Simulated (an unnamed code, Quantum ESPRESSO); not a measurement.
# HfPbO3 (Pm-3m): zone-centre phonons

Wanted: the vibrations of HfPbO3 (Pm-3m) at Γ, by two programs.

Program: Quantum ESPRESSO 7.5. Level of theory: DFT LDA, scalar-relativistic, plane waves, GBRV ultrasoft pseudopotentials. Results are calculated unless marked as measured.

### Step 1. The starting structure

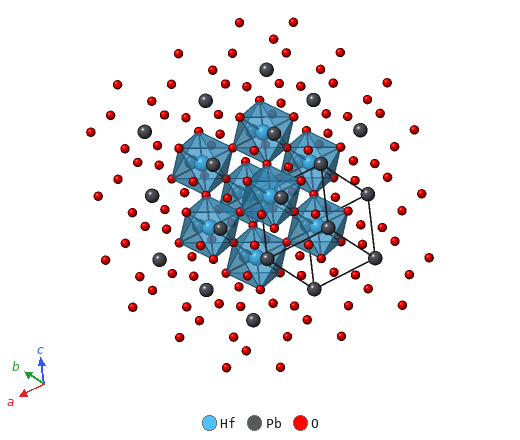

The starting structure, seen from a free direction (hafnium blue, lead dark grey, oxygen red). 2×2×2 cells are drawn. Some periodic images of atoms are drawn too.

### Step 2. A first look

Before anything dear is run, a loose run with smearing shows whether this is a metal and how far the cell is from rest.

probe.in reads:

```
&CONTROL
  calculation = 'scf'
  prefix      = 'x'
  outdir      = './tmp'
  pseudo_dir  = './pseudo'
  tprnfor     = .true.
  tstress     = .true.
  verbosity   = 'high'
/
&SYSTEM
  ibrav       = 1
  celldm(1)   = 7.85272101
  nat         = 5
  ntyp        = 3
  ecutwfc     = 45.0
  ecutrho     = 270.0
  occupations = 'smearing'
  smearing    = 'gaussian'
  degauss     = 0.01
/
&ELECTRONS
  conv_thr         = 1.0d-07
  mixing_beta      = 0.7
  electron_maxstep = 100
/
ATOMIC_SPECIES
 Hf    178.4900  Hf.upf
 Pb    207.2000  Pb.upf
 O      15.9990  O.upf
ATOMIC_POSITIONS crystal
 Hf     0.500000000   0.500000000   0.500000000
 Pb     0.000000000   0.000000000   0.000000000
 O      0.000000000   0.500000000   0.500000000
 O      0.500000000   0.000000000   0.500000000
 O      0.500000000   0.500000000   0.000000000
K_POINTS automatic
 4 4 4 0 0 0
```

The run is started by

```bash
$ OMP_NUM_THREADS=1 mpirun -n 4 pw.x -nk 4 -in probe.in > probe.out
```

Output:

```text
[banners, grids, parts of the stress and lines that vanish by symmetry left out]
Program PWSCF v.7.5
     bravais-lattice index     =            1
     lattice parameter (alat)  =       7.8527  a.u.
[...]
kinetic-energy cutoff     =      45.0000  Ry
     charge density cutoff     =     270.0000  Ry
     scf convergence threshold =      1.0E-07
[...]
Exchange-correlation= SLA  PZ   NOGX NOGC
                           (   1   1   0   0   0   0   0)
[...]
48 Sym. Ops., with inversion, found
[...]
(     0          1          0      )
                  (     0          0          1      )
[...]
(  0.0000000  1.0000000  0.0000000 )
                  (  0.0000000  0.0000000  1.0000000 )
[...]
(     0         -1          0      )
                  (     0          0          1      )
[...]
( -1.0000000  0.0000000  0.0000000 )
                  (  0.0000000  1.0000000  0.0000000 )
[...]
number of k points=    10  Gaussian smearing, width (Ry)=  0.0100
[...]
End of self-consistent calculation
[...]
the Fermi energy is    10.8716 ev
!    total energy              =    -419.97093772 Ry
[...]
convergence has been achieved in  10 iterations
[...]
atom    1 type  1   force =     0.00000000    0.00000000    0.00000000
     atom    2 type  2   force =     0.00000000    0.00000000    0.00000000
     atom    3 type  3   force =     0.00000000    0.00000000    0.00000000
     atom    4 type  3   force =     0.00000000    0.00000000    0.00000000
     atom    5 type  3   force =     0.00000000    0.00000000    0.00000000
[...]
Total force =     0.000000     Total SCF correction =     0.000000
[...]
total   stress  (Ry/bohr**3)                   (kbar)     P=      -95.97
[...]
XML data file, charge density, pseudopotentials, collected wavefunctions

   JOB DONE.
```

It took 8.8 s on 4 MPI ranks of Arm Neoverse V1, shared host.

Read from the output:

```
volume per atom   : 14.35 Å³
pressure          : -9.597 GPa
gap on the k-mesh : 2.290 eV
```

A gap of 2.3 eV opens on this mesh, so the crystal is taken as an insulator; the start stands at -9.6 GPa.

### Step 3. Relaxing the cell and atoms

The relaxation runs at a cutoff a fifth above that of the response, since stress converges more slowly with the basis than frequencies do. Forces and stress are brought to rest with tight thresholds.

relax.in reads:

```
&CONTROL
  calculation   = 'vc-relax'
  prefix        = 'x'
  outdir        = './tmp'
  pseudo_dir    = './pseudo'
  tprnfor       = .true.
  tstress       = .true.
  forc_conv_thr = 2.0d-05
  etot_conv_thr = 1.0d-07
  nstep         = 40
/
&SYSTEM
  ibrav       = 1
  celldm(1)   = 7.85272101
  nat         = 5
  ntyp        = 3
  ecutwfc     = 54
  ecutrho     = 324.0
  occupations = 'fixed'
  nbnd        = 24
/
&ELECTRONS
  conv_thr         = 1.0d-11
  mixing_beta      = 0.7
  electron_maxstep = 100
/
&IONS
/
&CELL
  press_conv_thr = 0.2
/
ATOMIC_SPECIES
 Hf    178.4900  Hf.upf
 Pb    207.2000  Pb.upf
 O      15.9990  O.upf
ATOMIC_POSITIONS crystal
 Hf     0.500000000   0.500000000   0.500000000
 Pb     0.000000000   0.000000000   0.000000000
 O      0.000000000   0.500000000   0.500000000
 O      0.500000000   0.000000000   0.500000000
 O      0.500000000   0.500000000   0.000000000
K_POINTS automatic
 6 6 6 0 0 0
```

The run is started by

```bash
$ OMP_NUM_THREADS=1 mpirun -n 4 pw.x -nk 4 -in relax.in > relax.out
```

Output:

```text
[banners, grids, parts of the stress and lines that vanish by symmetry left out]
[banner, memory and clock lines left out]
Program PWSCF v.7.5

[...]
kinetic-energy cutoff     =      54.0000  Ry
     charge density cutoff     =     324.0000  Ry
     scf convergence threshold =      1.0E-11
[...]
energy convergence thresh.=      1.0E-07
     force convergence thresh. =      2.0E-05
     press convergence thresh. =      2.0E-01
     Exchange-correlation= SLA  PZ   NOGX NOGC
                           (   1   1   0   0   0   0   0)
[...]
48 Sym. Ops., with inversion, found
[...]
number of k points=    20
[...]
End of self-consistent calculation
[...]
highest occupied, lowest unoccupied level (ev):     9.3421   11.6388
!    total energy              =    -419.97390649 Ry
[...]
convergence has been achieved in  16 iterations
[...]
atom    1 type  1   force =     0.00000000    0.00000000    0.00000000
     atom    2 type  2   force =     0.00000000    0.00000000    0.00000000
     atom    3 type  3   force =     0.00000000    0.00000000    0.00000000
     atom    4 type  3   force =     0.00000000    0.00000000    0.00000000
     atom    5 type  3   force =     0.00000000    0.00000000    0.00000000
     Total force =     0.000000     Total SCF correction =     0.000000
[...]
total   stress  (Ry/bohr**3)                   (kbar)     P=      -95.64
[...]
number of bfgs steps    =   0
[...]
CELL_PARAMETERS (alat=  7.85272101)
[...]
ATOMIC_POSITIONS (crystal)
Hf               0.5000000000        0.5000000000        0.5000000000
Pb               0.0000000000        0.0000000000        0.0000000000
O                0.0000000000        0.5000000000        0.5000000000
O                0.5000000000        0.0000000000        0.5000000000
[...]
New effective cutoffs (rho, wfc):  334.74   55.77
[...]
End of self-consistent calculation
[...]
highest occupied, lowest unoccupied level (ev):    10.0912   12.4898
!    total energy              =    -419.98270961 Ry
[...]
convergence has been achieved in  10 iterations
[...]
atom    1 type  1   force =     0.00000000    0.00000000    0.00000000
     atom    2 type  2   force =     0.00000000    0.00000000    0.00000000
     atom    3 type  3   force =     0.00000000    0.00000000    0.00000000
     atom    4 type  3   force =     0.00000000    0.00000000    0.00000000
     atom    5 type  3   force =     0.00000000    0.00000000    0.00000000
     Total force =     0.000000     Total SCF correction =     0.000000
[...]
total   stress  (Ry/bohr**3)                   (kbar)     P=      -12.79
[...]
number of bfgs steps    =   1
[...]
CELL_PARAMETERS (alat=  7.85272101)
[...]
ATOMIC_POSITIONS (crystal)
[...]
New effective cutoffs (rho, wfc):  336.39   56.05
[...]
End of self-consistent calculation
[...]
highest occupied, lowest unoccupied level (ev):    10.2204   12.6211
!    total energy              =    -419.98284305 Ry
[...]
convergence has been achieved in  10 iterations
[...]
atom    1 type  1   force =     0.00000000    0.00000000    0.00000000
     atom    2 type  2   force =     0.00000000    0.00000000    0.00000000
     atom    3 type  3   force =     0.00000000    0.00000000    0.00000000
     atom    4 type  3   force =     0.00000000    0.00000000    0.00000000
[...]
Total force =     0.000000     Total SCF correction =     0.000000
[...]
total   stress  (Ry/bohr**3)                   (kbar)     P=        1.30
[...]
number of bfgs steps    =   2
[...]
CELL_PARAMETERS (alat=  7.85272101)
[...]
ATOMIC_POSITIONS (crystal)
[...]
New effective cutoffs (rho, wfc):  336.24   56.02
[...]
End of self-consistent calculation
[...]
highest occupied, lowest unoccupied level (ev):    10.2085   12.6089
!    total energy              =    -419.98284442 Ry
[...]
convergence has been achieved in   8 iterations
[...]
Total force =     0.000000     Total SCF correction =     0.000000
[...]
total   stress  (Ry/bohr**3)                   (kbar)     P=       -0.02
[...]
number of bfgs steps    =   3
[...]
small trust_radius: resetting bfgs history
[...]
CELL_PARAMETERS (alat=  7.85272101)
[...]
ATOMIC_POSITIONS (crystal)
[...]
New effective cutoffs (rho, wfc):  336.24   56.02
[...]
End of self-consistent calculation
[...]
highest occupied, lowest unoccupied level (ev):    10.2086   12.6091
!    total energy              =    -419.98284442 Ry
[...]
convergence has been achieved in   3 iterations
[...]
atom    3 type  3   force =     0.00000000    0.00000000    0.00000000
     atom    4 type  3   force =     0.00000000    0.00000000    0.00000000
     atom    5 type  3   force =     0.00000000    0.00000000    0.00000000
     Total force =     0.000000     Total SCF correction =     0.000000
[...]
total   stress  (Ry/bohr**3)                   (kbar)     P=        0.00
[...]
bfgs converged in   5 scf cycles and   4 bfgs steps
[...]
End of BFGS Geometry Optimization
     Final enthalpy           =    -419.9828444175 Ry
     File ./tmp/x.bfgs deleted, as requested
[...]
CELL_PARAMETERS (alat=  7.85272101)
[...]
ATOMIC_POSITIONS (crystal)
[...]
O                0.5000000000        0.0000000000        0.5000000000
O                0.5000000000        0.5000000000        0.0000000000
[...]
Final scf calculation at the relaxed structure.
[...]
kinetic-energy cutoff     =      54.0000  Ry
     charge density cutoff     =     324.0000  Ry
     scf convergence threshold =      1.0E-13
[...]
press convergence thresh. =      2.0E-01
     Exchange-correlation= SLA  PZ   NOGX NOGC
                           (   1   1   0   0   0   0   0)
[...]
48 Sym. Ops., with inversion, found
[...]
number of k points=    20
[...]
End of self-consistent calculation
[...]
highest occupied, lowest unoccupied level (ev):    10.2088   12.6091
!    total energy              =    -419.98257787 Ry
[...]
convergence has been achieved in  15 iterations
[...]
atom    1 type  1   force =     0.00000000    0.00000000    0.00000000
     atom    2 type  2   force =     0.00000000    0.00000000    0.00000000
     atom    3 type  3   force =     0.00000000    0.00000000    0.00000000
     atom    4 type  3   force =     0.00000000    0.00000000    0.00000000
     atom    5 type  3   force =     0.00000000    0.00000000    0.00000000
     Total force =     0.000000     Total SCF correction =     0.000000
[...]
total   stress  (Ry/bohr**3)                   (kbar)     P=       -0.36
[...]
XML data file, charge density, pseudopotentials, collected wavefunctions
```

Wall time 81 s (4 MPI ranks); 5.4 min of CPU time.

The steps of the relaxation:

| step | energy less that of the first step (eV) | largest force (eV/Å) | pressure (GPa) | volume (Å³) |
| --- | --- | --- | --- | --- |
| 1 | 0.0000 | 0.0000 | -9.56 | 71.76 |
| 2 | -0.1198 | 0.0000 | -1.28 | 68.31 |
| 3 | -0.1216 | 0.0000 | 0.13 | 67.81 |
| 4 | -0.1216 | 0.0000 | 0.00 | 67.86 |
| 5 | -0.1216 | 0.0000 | 0.00 | 67.86 |
| 6 | -0.1180 | 0.0000 | -0.04 | 67.86 |

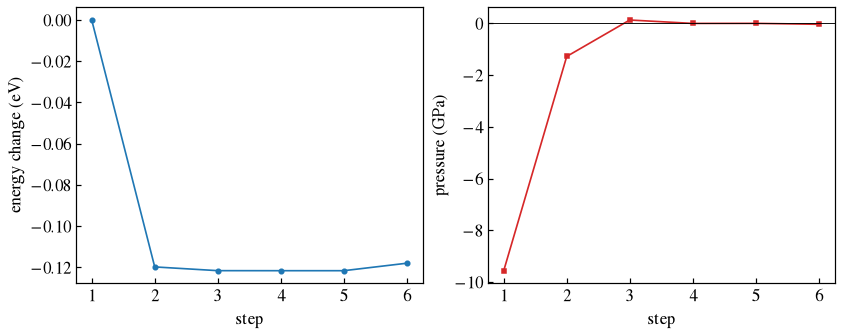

Energy and pressure along the relaxation.

```
conventional cell, symmetrised  before  after  change
                         a (Å)   4.155  4.079  -1.8 %
                         b (Å)   4.155  4.079  -1.8 %
                         c (Å)   4.155  4.079  -1.8 %
              volume (Å³/atom)   14.35  13.57  -5.4 %
```

Final coordinates:

```xyz
5
Lattice="4.0788 0.0000 0.0000 0.0000 4.0788 0.0000 0.0000 0.0000 4.0788" Properties=species:S:1:pos:R:3 pbc="T T T"
Hf    2.0394    2.0394    2.0394
Pb    0.0000    0.0000    0.0000
O     0.0000    2.0394    2.0394
O     2.0394    0.0000    2.0394
O     2.0394    2.0394    0.0000
```

The last row of the table of steps is pw.x's closing run on a basis chosen anew for the final cell, so its energy can jump.

Read from the output:

```
volume per atom   : 13.57 Å³
pressure          : -0.036 GPa
gap on the k-mesh : 2.400 eV
```

The volume changes by -5.4 % from the cell with which this run began.

### Step 4. Ground state

The response is built on this ground state, so it is converged far tighter than an energy would need. With a gap, occupations are fixed, which also allows the response to an electric field.

scf.in reads:

```
&CONTROL
  calculation = 'scf'
  prefix      = 'x'
  outdir      = './tmp'
  pseudo_dir  = './pseudo'
  tprnfor     = .true.
  tstress     = .true.
/
&SYSTEM
  ibrav       = 1
  celldm(1)   = 7.70783653
  nat         = 5
  ntyp        = 3
  ecutwfc     = 45.0
  ecutrho     = 270.0
  occupations = 'fixed'
  nbnd        = 24
/
&ELECTRONS
  conv_thr         = 1.0d-12
  mixing_beta      = 0.7
  electron_maxstep = 100
/
ATOMIC_SPECIES
 Hf    178.4900  Hf.upf
 Pb    207.2000  Pb.upf
 O      15.9990  O.upf
ATOMIC_POSITIONS crystal
 Hf     0.500000000   0.500000000   0.500000000
 Pb     0.000000000   0.000000000   0.000000000
 O      0.000000000   0.500000000   0.500000000
 O      0.500000000   0.000000000   0.500000000
 O      0.500000000   0.500000000   0.000000000
K_POINTS automatic
 6 6 6 0 0 0
```

The run is started by

```bash
$ OMP_NUM_THREADS=1 mpirun -n 4 pw.x -nk 4 -in scf.in > scf.out
```

Output:

```text
[banners, grids, parts of the stress and lines that vanish by symmetry left out]
[banner, memory and clock lines left out]
Program PWSCF v.7.5

[...]
kinetic-energy cutoff     =      45.0000  Ry
     charge density cutoff     =     270.0000  Ry
     scf convergence threshold =      1.0E-12
[...]
Exchange-correlation= SLA  PZ   NOGX NOGC
                           (   1   1   0   0   0   0   0)
[...]
48 Sym. Ops., with inversion, found
[...]
number of k points=    20
[...]
End of self-consistent calculation
[...]
highest occupied, lowest unoccupied level (ev):    10.2094   12.6092
!    total energy              =    -419.98057782 Ry
[...]
convergence has been achieved in  19 iterations
[...]
atom    1 type  1   force =     0.00000000    0.00000000    0.00000000
     atom    2 type  2   force =     0.00000000    0.00000000    0.00000000
     atom    3 type  3   force =     0.00000000    0.00000000    0.00000000
     atom    4 type  3   force =     0.00000000    0.00000000    0.00000000
     atom    5 type  3   force =     0.00000000    0.00000000    0.00000000
     Total force =     0.000000     Total SCF correction =     0.000000
[...]
total   stress  (Ry/bohr**3)                   (kbar)     P=       -0.94
[...]
XML data file, charge density, pseudopotentials, collected wavefunctions
```

Elapsed: 19 s, on 4 MPI ranks.

Read from the output:

```yaml
pressure: -0.09400 GPa
```

The cell stands at -0.094 GPa, close enough for phonons.

(Continued in part 2 of 3.)

[Host names and launcher messages were left out of these logs when they were recorded.]

[Logs are printed without paths, hosts, clocks, repeated set-up lines and the standing remarks that a program may print on its own settings, such as how far it seeks lower states.]

[Hosts, paths, dates, database ids (printed as entryN), source tags and the programs' standing remarks are cut or masked in the printed files.]
